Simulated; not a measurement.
## Pm⁸⁺: atomic calculation

System: the promethium ion Pm⁸⁺ in the configuration [Kr] 4d9 4f1 5s2 5p5 (high spin).
Method: scalar-relativistic Kohn-Sham, r2SCAN, spin-polarised, spherical densities, finite nucleus (the in-house radial solver).

## Input
```
Z 61
configuration [Kr] 4d9 4f1 5s2 5p5
relativity scalar-relativistic
functional r2scan,r2scan
spin polarised
nucleus finite rms 4.962 fm
c 137.035999084
```

Energies in input and log are in hartree, lengths in bohr (the nuclear radius in fm).

## Log
```
1s      1   1.0000       -1662.63190812
2s      1   1.0000        -275.93257465
2p      1   3.0000        -246.89711722
3s      1   1.0000         -65.05291889
3p      1   3.0000         -55.89020903
3d      1   5.0000         -43.34139965
4s      1   1.0000         -17.45941845
4p      1   3.0000         -14.37199435
4d      1   5.0000          -9.98611460
4f      1   1.0000          -5.18854020
5s      1   1.0000          -5.81377092
5p      1   3.0000          -4.85368865
1s      2   1.0000       -1662.62542043
2s      2   1.0000        -275.90082192
2p      2   3.0000        -246.86955732
3s      2   1.0000         -65.02213272
3p      2   3.0000         -55.85494581
3d      2   5.0000         -43.29832066
4s      2   1.0000         -17.32595073
4p      2   3.0000         -14.23977056
4d      2   4.0000          -9.85504668
4f      2   0.0000          -5.06571304
5s      2   1.0000          -5.72284187
5p      2   2.0000          -4.77250229
Etot -9999.660634704482
Ekin 10667.581130996758
Encl -24023.92680799963
Eh 3579.912439675897
Exc -223.227397377506
err 3.4932284226173153e-06
it 10
```

## Orbitals

```tsv
orbital	occupation	energy (eV)	⟨r⟩ (bohr)	outer maximum (bohr)
1s up	1	−45242.5	0.02318	0.0148
1s down	1	−45242.3	0.02318	0.0148
2s up	1	−7508.5	0.09895	0.0838
2s down	1	−7507.6	0.09894	0.0838
2p up	3	−6718.4	0.08713	0.0676
2p down	3	−6717.7	0.08713	0.0676
3s up	1	−1770.2	0.2600	0.238
3s down	1	−1769.3	0.2600	0.238
3p up	3	−1520.9	0.2584	0.234
3p down	3	−1519.9	0.2583	0.234
3d up	5	−1179.4	0.2362	0.192
3d down	5	−1178.2	0.2361	0.192
4s up	1	−475.095	0.5834	0.548
4s down	1	−471.463	0.5837	0.548
4p up	3	−391.082	0.6133	0.570
4p down	3	−387.484	0.6136	0.570
4d up	5	−271.736	0.6573	0.590
4d down	4	−268.169	0.6580	0.590
5s up	1	−158.201	1.252	1.18
5s down	1	−155.726	1.258	1.19
4f up	1	−141.187	0.7405	0.576
4f down	0	−137.845	0.7431	0.576
5p up	3	−132.076	1.360	1.28
5p down	2	−129.866	1.369	1.29
```

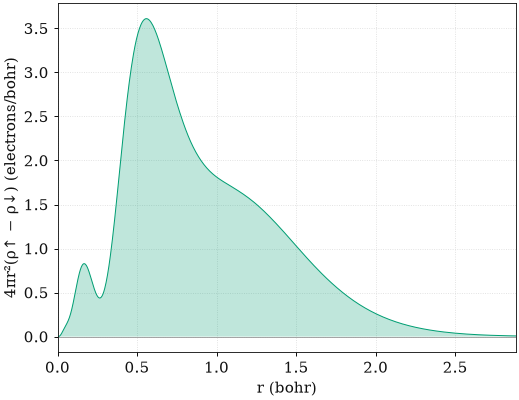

The radial spin density. The curve integrates to 3 unpaired electrons, held by 4d (+1), 4f (+1) and 5p (+1). Its largest value, 3.61 electrons/bohr, lies near r = 0.56 bohr. Regions of the opposite sign are negligible.

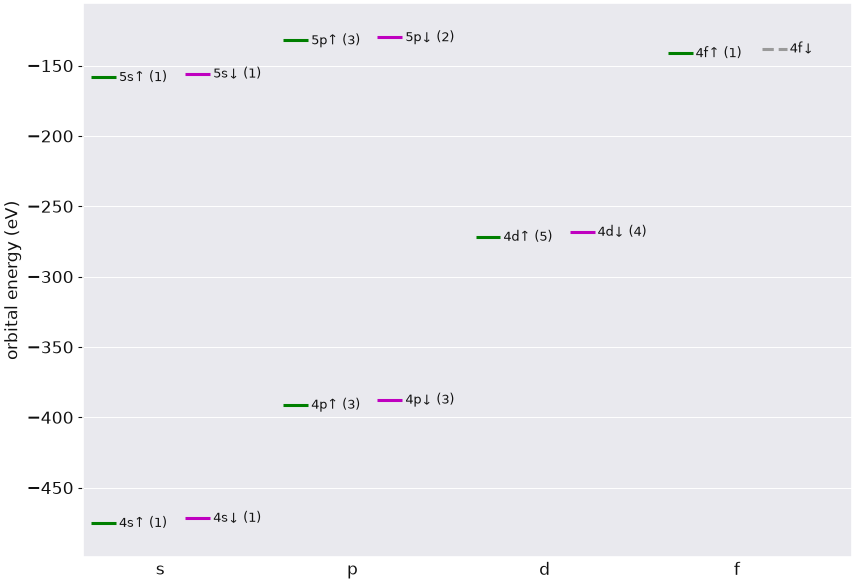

The outer levels are drawn (occupations in brackets, up spins at the left of each column and down spins at the right, empty levels dashed). The highest occupied level is 5p down at −129.9 eV. The highest 3 occupied levels, from the top down, are 5p down (−129.9 eV), 5p up (−132.1 eV), 4f up (−141.2 eV). The lowest empty level drawn is 4f down at −137.8 eV, below the highest occupied one, so this filling isn't the aufbau one. The largest exchange splitting (down less up) among the shells drawn in both spins is that of 4s, 3.63 eV. The order isn't aufbau: the empty 4f down level lies under the highest occupied one.

## Results in brief

| quantity | value |
| --- | --- |
| outcome | converged |
| total energy | −9999.6606 hartree |
| kinetic energy | 10667.5811 hartree |
| electron–nucleus energy | −24023.9268 hartree |
| Hartree energy | 3579.9124 hartree |
| exchange–correlation energy | −223.227397 hartree |
| radius at density 0.001 e/bohr³ | 2.75 bohr |
| SCF iterations | 10 |
| hardware | 1 CPU thread, shared host |

Cost: the run behind this needed 0.25 s of wall time on one thread (processor not recorded).
